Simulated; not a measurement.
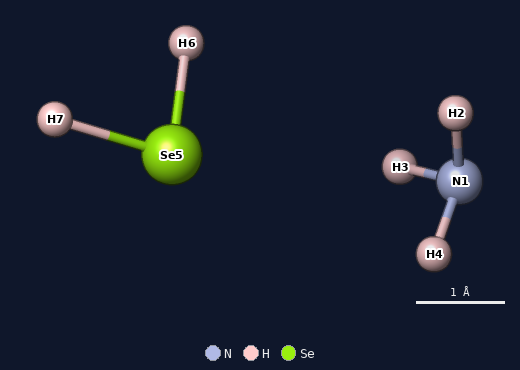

*The structure as given in the input (ball-and-stick view, seen at a tilt; atoms are numbered from 1 in the order of the input).*

# Run report: NH5Se, single-point calculation

- system: NH5Se
- method: RHF-CCSD(T), frozen core/def2-TZVPPD

The geometry is a complex of two molecules. The geometry comes from this level: PBE0-D4/def2-TZVP.

### Input file
```yaml
crystal:
  periodic: [false, false, false]
  atoms:
    - {symbol: N, position_ang: [0.035725, -0.137553, -1.867387]}
    - {symbol: H, position_ang: [0.750136, 0.461714, -1.473246]}
    - {symbol: H, position_ang: [-0.858012, 0.161326, -1.497719]}
    - {symbol: H, position_ang: [0.205693, -1.074979, -1.525100]}
    - {symbol: Se, position_ang: [0.077972, -0.343898, 1.719053]}
    - {symbol: H, position_ang: [-0.250884, 1.063820, 1.472917]}
    - {symbol: H, position_ang: [0.039170, -0.130429, 3.171381]}
basis:
  gaussian: {orbitals: "def2-TZVPPD.json"}
correlation: {method: ccsd_t}
```

Machine: 2 threads of Intel Xeon, 108 GiB of memory available, shared host.

Command:
```bash
dft run in.yaml --threads 2 --pin off --events-out ev --progress --plain --max-ram 5222MiB
```

### The program's output
```
Functional definition: HF
  name "HF"
  cite "Fock, Z. Phys. 61, 126 (1930) doi:10.1007/BF01340294"
  parent pbe
  exchange = exact_x
  correlation = 0
1033 factors; integrals over basis functions are off by at most 1.6e-3 eV
mean field evaluation 1: about -66862.1541 eV, gradient 3.2e1 eV
mean field evaluation 2: about -66862.2050 eV, gradient 3.2e1 eV
mean field evaluation 4: about -66864.4870 eV, gradient 2.4e0 eV
mean field evaluation 8: about -66864.5178 eV, gradient 1.4e-1 eV
mean field evaluation 16: about -66863.8810 eV, gradient 1.7e1 eV
mean field -66864.51790288 eV, -2457.2257105329 hartree, gradient 1.1e-6 eV, S^2 0.000000; 0 other end points of the search recorded, 0 dependent functions left out
10 core orbitals not correlated: weight in the atoms' cores, before any rotation towards them, 1.000 or more for the frozen orbitals, at most 0.000 for the correlated occupied ones
reference -66864.51790288 eV, -2457.2257105329 hartree; 13, 13 occupied and 156, 156 virtual orbitals, 1033 factors
second order -14.36114404 eV of doubles, -0.00000000 eV of singles
cycle   1  -14.65764326 eV  change   -3.0e-1 eV  update   7.1e-2
cycle   2  -15.02672795 eV  change   -3.7e-1 eV  update   2.1e-2
cycle   3  -15.06022950 eV  change   -3.4e-2 eV  update   8.3e-3
cycle   4  -15.05682751 eV  change    3.4e-3 eV  update   2.2e-3
cycle   5  -15.05687159 eV  change   -4.4e-5 eV  update   9.8e-4
cycle   6  -15.05670270 eV  change    1.7e-4 eV  update   3.0e-4
cycle   7  -15.05653937 eV  change    1.6e-4 eV  update   1.3e-4
cycle   8  -15.05653840 eV  change    9.7e-7 eV  update   4.9e-5
cycle   9  -15.05654927 eV  change   -1.1e-5 eV  update   1.8e-5
```

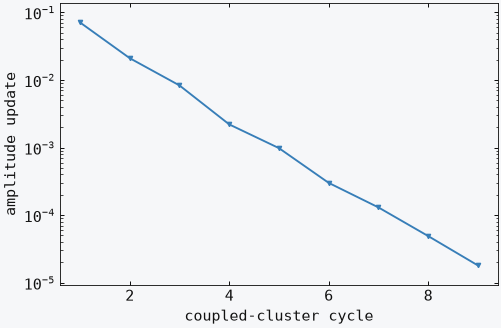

*Convergence of the coupled-cluster equations: amplitude update against the coupled-cluster cycle.*

The residual falls at every step.

```
perturbative correction -0.49401094 eV, -0.0181545673 hartree
Total energy: -66880.06846309 eV, -2457.7971830800 hartree
```

### Results in brief

- outcome: converged
- total energy: −66880.0685 eV
- mean-field energy: −66864.5179 eV
- CCSD correlation: −15.0565 eV
- (T) correction: −0.4940 eV
- T1 diagnostic: 0.008
- SCF solution under orbital rotations: stable
- wall time: 18 s (CPU time 34 s)
- peak memory: 1.8 GiB
